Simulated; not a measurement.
# V_O-H2 (0) in a 72-atom cell of SnO2 (P4_2/mnm), part 2 of 2

Aim: the structure, spin and electronic states of V_O-H2 in SnO2 (P4_2/mnm) with charge 0. The model is a cell of 72 host atoms with 1 O taken out and 2 H put in.

Plane-wave PAW DFT, r2SCAN; relaxation and single points of a defect supercell.

So far: Starting point; Relaxation, r2SCAN.

## (2) Relaxation, r2SCAN (continued)

Level of this step: plane-wave PAW DFT, r2SCAN; relaxation of all atoms of a defect supercell; PAW set soft_1.

Step by step:

```csv
step,energy less that of the first step (eV),largest force component (eV/Å)
1,0.0000,9.7227
2,-3.6515,2.7874
3,-4.2740,1.7455
4,-4.4565,0.9335
5,-4.6282,0.7529
6,-4.7943,0.5069
7,-4.8639,0.3647
8,-4.9432,0.3942
9,-5.0382,0.5243
10,-5.2283,0.2982
11,-5.3222,0.0949
12,-5.3226,0.1411
13,-5.3241,0.0862
14,-5.3232,0.0796
15,-5.3267,0.0090
```

Relaxation step 14 was tried and not accepted.

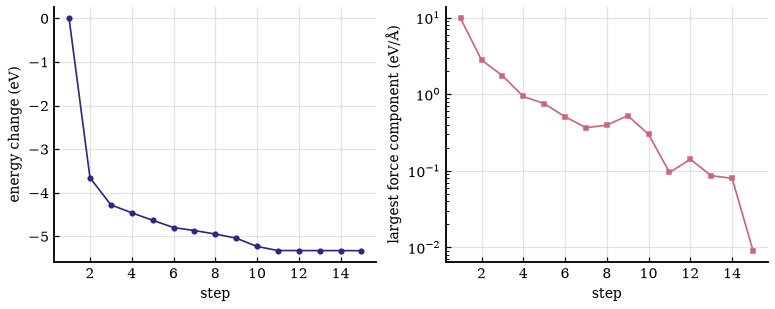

Energy and largest force along the relaxation.

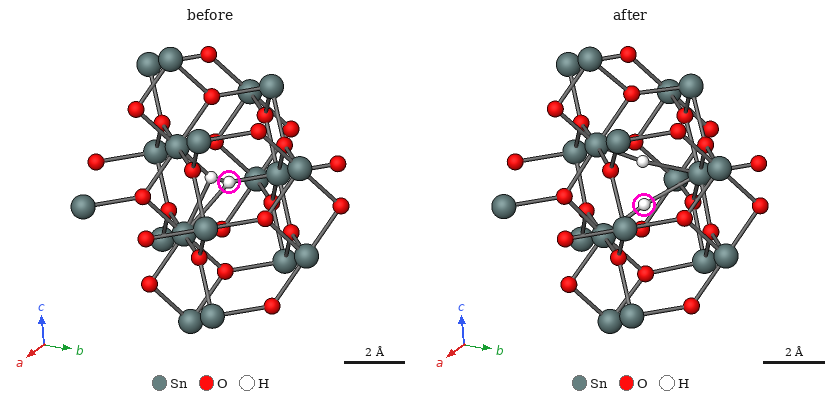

Before and after: the atoms that start within 5 Å of the centre. H72, which moves most, is ringed if it is among them.

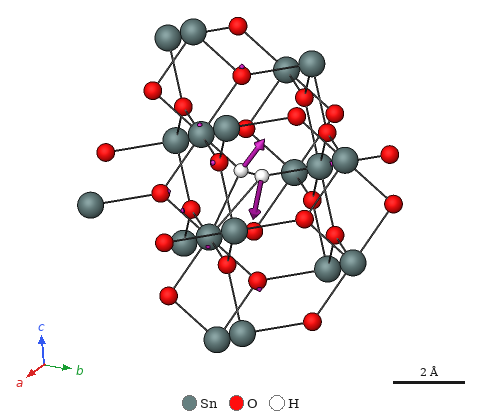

Displacements in the relaxation from the typed sites near the centre, exaggerated, the mean shift taken out; the longest in the cell stands for 0.88 Å.

The atoms that moved most (Å, from the sites as typed, ahead of the random displacement, the mean shift of all atoms taken out):

| atom | dx | dy | dz | length |
| --- | --- | --- | --- | --- |
| H72 | 0.028 | -0.229 | -0.844 | 0.875 |
| H73 | -0.191 | 0.393 | 0.566 | 0.715 |
| O33 | -0.012 | 0.003 | 0.097 | 0.098 |
| O22 | -0.003 | 0.012 | -0.089 | 0.090 |
| O70 | 0.076 | -0.022 | 0.022 | 0.082 |
| O12 | 0.022 | -0.075 | -0.014 | 0.080 |
| Sn67 | 0.014 | 0.004 | 0.069 | 0.071 |
| Sn25 | -0.047 | 0.047 | 0.004 | 0.067 |

The largest force component ends at 0.0090 eV/Å, within the tolerance of 0.02 eV/Å. The energy fell by 5.33 eV, counted from the randomly displaced start.

The atoms nearest to the centre after the run:

| atom | distance (Å) |
| --- | --- |
| H72 | 0.876 |
| H73 | 0.879 |
| Sn25 | 2.120 |
| Sn61 | 2.122 |
| Sn67 | 2.126 |
| O44 | 2.556 |
| O29 | 2.896 |
| O34 | 2.903 |
| O64 | 2.930 |
| O18 | 2.938 |
| O35 | 2.941 |
| O28 | 2.942 |

Neighbours of the added atoms: H72: Sn61 1.71, H73 1.72, Sn25 2.13 Å; H73: Sn67 1.71, H72 1.72, Sn25 2.13 Å.

## (3) Single point on the relaxed structure

The relaxed structure is kept and the sampling changed to a 2×2×2 shifted mesh. This run also reports how far each state near the gap is spread.

The sampling is now a 2×2×2 shifted mesh.

Contents of q0.point/input.yaml:

```yaml
crystal:
  checkpoint: "../q0.relax.run"
  host: checkpoint
basis:
  ecutwfc: 500
  xc_grid: 2
hamiltonian:
  xc: r2scan
  pseudopotentials: { kind: paw, paw: { folder: soft_1 } }
kpoints:
  mp_grid: { grid: [2, 2, 2], shift: [0.5, 0.5, 0.5] }
scf:
  occupations: { method: fermi_dirac, width: 0.01 }
  max_iter: 60
output:
  forces: true
  eigenvalues: true
  charged_corrections:
    epsilon: [4.6, 4.6, 4.91]
    static_epsilon: [13.48, 13.48, 10.42]
    defect_position: [0.402971, 0.597029, 0.5]
  eigenstates: { localisation: true }
  populations: true
  band_densities: [{ bands: [v1, v1] }, { bands: [c1, c1] }]
  write_density: true
  write_potential: true
  volumetric_format: npy
checkpoint:
  read: "../q0.relax.run"
  write: "../q0.point.run"
  compress: false
  write_wavefunctions: false
  write_every: 100000
```

The run is started by

```bash
> dft run input.yaml --threads 8 --pin off --max-ram 15073MiB --backend cpu --events-out ev --progress --plain --runs-dir out
```

Numbers of over 12 decimals in the logs are rounded to 6 here.

Output:

```text
[...]
crystal.checkpoint: the structure is that of <dir>, a `relax` run, at its step 15: its result, under r2scan at a charge of 0 e; 73 atoms read, 0 with a starting moment; crystal.structure_sha256 for this input is
[...]
Crystal: 73 atoms, lattice volume = 869.415 Å³
Basis set: ecut = 500 eV, 22119 PW (Γ), exchange–correlation on 144×144×144 points (8 copies of the dense FFT grid, shifted against one another)
Bands: 383, of which v1, the nominal top of the filled ones, is band 310 counted from 1 (309 counted from 0)
Symmetry: 1 space group operations
[...]
k-points: 4 of 8 (time reversal used)
[...]
Stability of the state it starts from, as read at its close in the unpolarized treatment: not read negative (Ritz values of 1 − χ₀K, real part plus size of imaginary part, from 1.0 to 1.1, by its mixing steps under no symmetry)
[...]
SCF iter   5: F=-171691.160952 eV  HF=-171691.160952 eV  |F-HF|=2.30e-8  |Δ(HF+E_count)|=   5.03e-8  Δρ=2.86e-6  dr2=5.47e-8  dr2_τ=6.73e-9  ethr=1.61e-11  ⟨swp⟩=15.5  Hψ=11406  notcnv=0
SCF 1 converged in 5 iterations: F = -171691.160952 eV  dr2 = 5.47e-8
[...]
SCF converged after 5 iterations
Free energy (F): -171691.160952 eV
[...]
Internal energy: -171691.160952 eV  (E = F + TS)
E sigma→0 (E₀):  -171691.160952 eV
Fermi energy:    10.687485 eV
[...]
--- Forces (eV/Å), atoms counted from 1 ---
  atom   1  Sn    -0.00018067     0.00030025    -0.00084753
  atom   2  Sn     0.00078326    -0.00024363    -0.00019330
  [... 15 atoms left out ...]
  atom  18  O     -0.00470874    -0.00132952    -0.00106749
  [... 6 atoms left out ...]
  atom  25  Sn    -0.01060838     0.01168977    -0.00111360
  [... 3 atoms left out ...]
  atom  29  O      0.00374543     0.00994011    -0.00473761
  [... 4 atoms left out ...]
  atom  34  O     -0.00985766    -0.00469719     0.00428005
  [... 9 atoms left out ...]
  atom  44  O      0.00579977    -0.00618051    -0.00015153
  [... 16 atoms left out ...]
  atom  61  Sn     0.00580956    -0.00198316     0.00219758
  [... 2 atoms left out ...]
  atom  64  O      0.00172538     0.00548932     0.00085357
  [... 2 atoms left out ...]
  atom  67  Sn     0.00199328    -0.00521774    -0.00001021
  [... 4 atoms left out ...]
  atom  72  H      0.01661345     0.00700425     0.00015257
  atom  73  H     -0.00809282    -0.01800124     0.00098399
  max |Σ_I F_I| component: 1.57e-3 eV/Å
--- Band table (eV) ---
[...]
[... further k-points left out ...]
--- Löwdin populations: 73 sites ---
  site symbol       q [e]
     0     Sn     12.1437
     1     Sn     12.1411
  [... 15 atoms left out ...]
    17      O      6.8673
  [... 6 atoms left out ...]
    24     Sn     12.1945
  [... 3 atoms left out ...]
    28      O      6.8537
  [... 4 atoms left out ...]
    33      O      6.8537
  [... 9 atoms left out ...]
    43      O      6.8548
  [... 16 atoms left out ...]
    60     Sn     12.3036
  [... 2 atoms left out ...]
    63      O      6.8673
  [... 2 atoms left out ...]
    66     Sn     12.3037
  [... 4 atoms left out ...]
    71      H      1.2514
    72      H      1.2513
  spilling = 0.005040 (of n_electrons = 620.000000)
--- Band densities, each state counted as filled ---
  window                                       electrons  max residual (eV)  cut levels
  bands: [v1, v1]                               2.000000             1.9e-9           0
  bands: [c1, c1]                               2.000000             2.0e-4           0
```

Elapsed: 85 s, on 8 threads of Arm Neoverse V2, shared host; peak memory 7.3 GiB.

Under r2SCAN at a 2×2×2 shifted mesh the largest force component on this structure is 0.02 eV/Å.

From eigenstates.tsv, first k-point; energies on the run's zero. The participation number counts the atoms that a state is spread over, of 73; bands count from 0.

```
spin  band  energy (eV)  occupation  participation  largest share on  share
both   304        8.292        2.00           33.4               O12   0.06
both   305        8.346        2.00           36.7                O3   0.05
both   306        8.364        2.00           33.9               O12   0.05
both   307        8.404        2.00           28.7               O33   0.06
both   308        8.705        2.00           45.0               O33   0.03
both   309        9.603        2.00            9.0               H72   0.21
both   310       11.900        0.00           68.6              Sn36   0.02
both   311       12.371        0.00           20.6              Sn25   0.15
both   312       13.407        0.00           64.2              Sn31   0.03
both   313       13.610        0.00           59.0              Sn36   0.03
both   314       13.738        0.00           60.4              Sn25   0.04
```

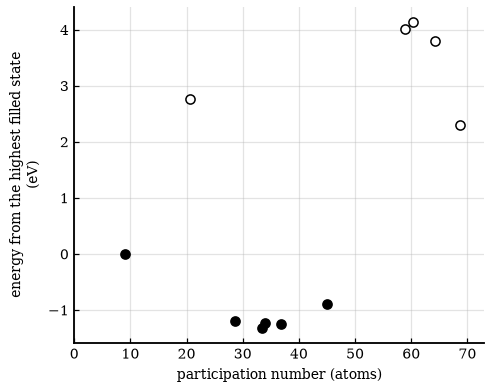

States next to the filling edge at the first k-point: energy against spread. Filled marks are occupied, open marks empty.

Under r2SCAN at the first k-point of a 2×2×2 shifted mesh, the highest filled state is spread over 9 of 73 atoms, and the lowest empty one, 2.30 eV above it, is spread over 69 of 73 atoms.

Löwdin populations of the atoms near the centre, and their excess over far atoms of the same element, which can also hold differences between inequivalent host sites (the log counts sites from 0):

```csv
atom,distance from the centre (Å),electrons,excess
H72,0.88,1.251,-
H73,0.88,1.251,-
Sn25,2.12,12.195,0.053
Sn61,2.12,12.304,0.162
Sn67,2.13,12.304,0.162
O44,2.56,6.855,-0.009
O29,2.90,6.854,-0.010
O34,2.90,6.854,-0.010
```

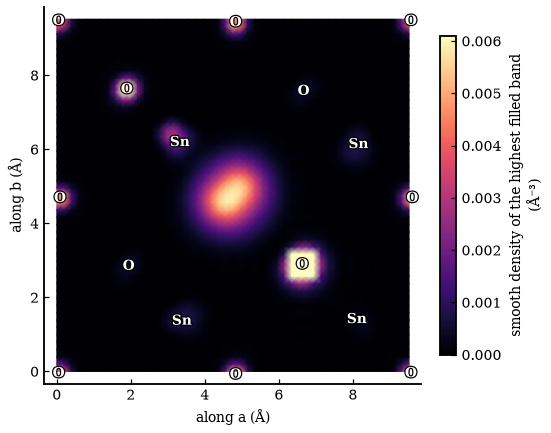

Smooth density of the highest filled band in the ab plane at fractional z = 0.500, through the centre, with atoms of Sn and O within 0.45 Å of it.

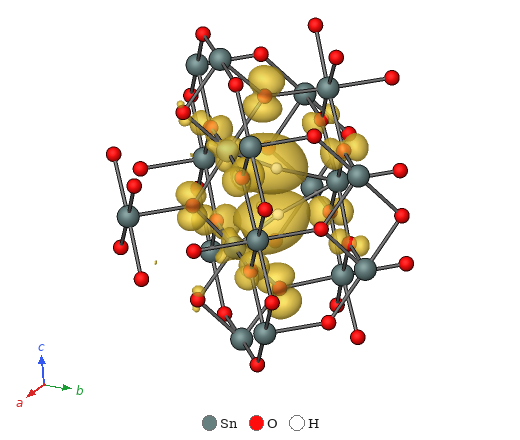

Surface of smooth density of the highest filled band = 0.02 Å⁻³, which holds about 70 % of the integral of its size. Atoms within 5.5 Å of the centre are drawn.

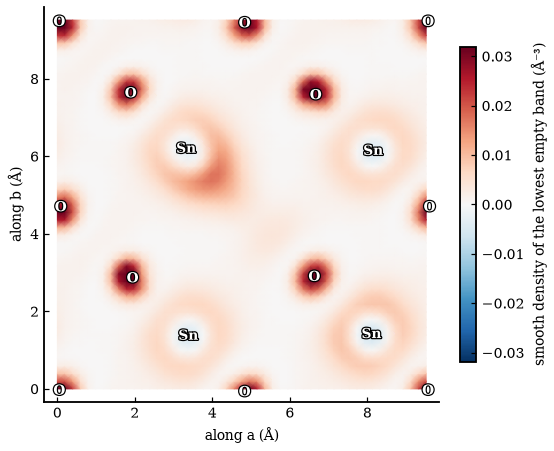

Smooth density of the lowest empty band in the ab plane at fractional z = 0.500, through the centre, with atoms of Sn and O within 0.45 Å of it.

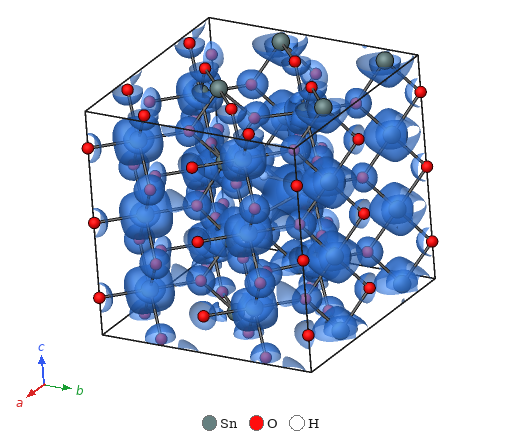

Surfaces of smooth density of the lowest empty band = ±0.005 Å⁻³, which hold about 50 % of the integral of its size. The two colours are the two signs. Bonds to atoms that aren't drawn are left out.

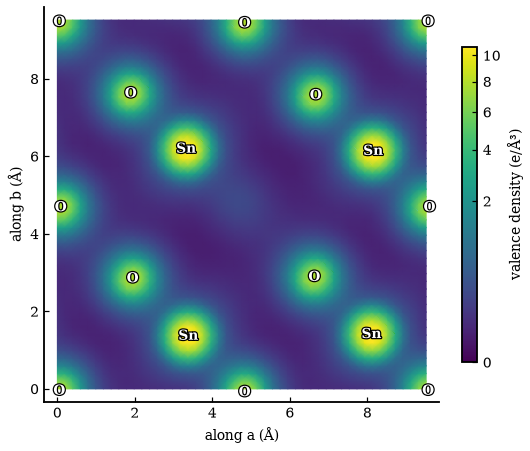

Valence density in the ab plane at fractional z = 0.500, through the centre, with atoms of Sn and O within 0.45 Å of it. It is the smooth field of the valence electrons, not physical close to the nuclei. The colour scale is stretched toward low values.

From the caveats of place-levels on the r2SCAN run of this state at a 2×2×2 shifted mesh, each cut to its opening words:

- charge 0: its displacements don't fall off away from the defect: farther atoms stand 0.021 Å off the host's places

## (4) What came out

```yaml
charge: 0
total_moment: none, the run has no spin polarisation
energy_gained_in_the_first_finished_relaxation_of_this_state_as_set_up: 5.33 eV, from the start as set up
largest_displacement_from_the_places_given_at_the_start: 0.88 Å
atoms_nearest_to_the_centre: H 0.88, H 0.88, Sn 2.12, Sn 2.12, Sn 2.13, O 2.56 Å
highest_filled_state_at_the_first_k_point: spread over 9 of 73 atoms
lowest_empty_state_at_the_first_k_point: 2.30 eV above it, spread over 69 of 73 atoms
```

In words: At charge 0 the cell relaxes by 5.33 eV from its start (a figure that depends in part on that start) in its first finished relaxation; after the last one (r2SCAN) atoms stand up to 0.88 Å from the places given at the start; at the first k-point the highest filled state is spread over 9 of 73 atoms and the lowest empty one lies 2.30 eV above it. place-levels (r2SCAN) holds charge 0 at 0 μB (lowest) and 2 μB (1.49 eV over the lowest), and puts (+1/0) at 1.31 eV above the valence top, with a gap of 1.80 eV. The energy fell by 5.327 eV from the randomly displaced start; against the sites as typed, H72 ends farthest off, by 0.88 Å, once the mean shift is taken out. Keep in mind: r2SCAN makes the gap too small and tends to spread out bound carriers; spin–orbit coupling, which can matter with heavy atoms, is left out.

[Logs are printed without paths, hosts, clocks, repeated set-up lines and the standing remarks that a program may print on its own settings, such as how far it seeks lower states.]

[Hosts, paths, dates, database ids (printed as entryN), source tags and the programs' standing remarks are cut or masked in the printed files.]

[A defect's name tells the site on which it was built; relaxed atoms can leave that site.]

[For some hosts the program warned that the k-mesh of the response run may be too coarse for force constants and the static dielectric constant; such warnings are not shown here.]
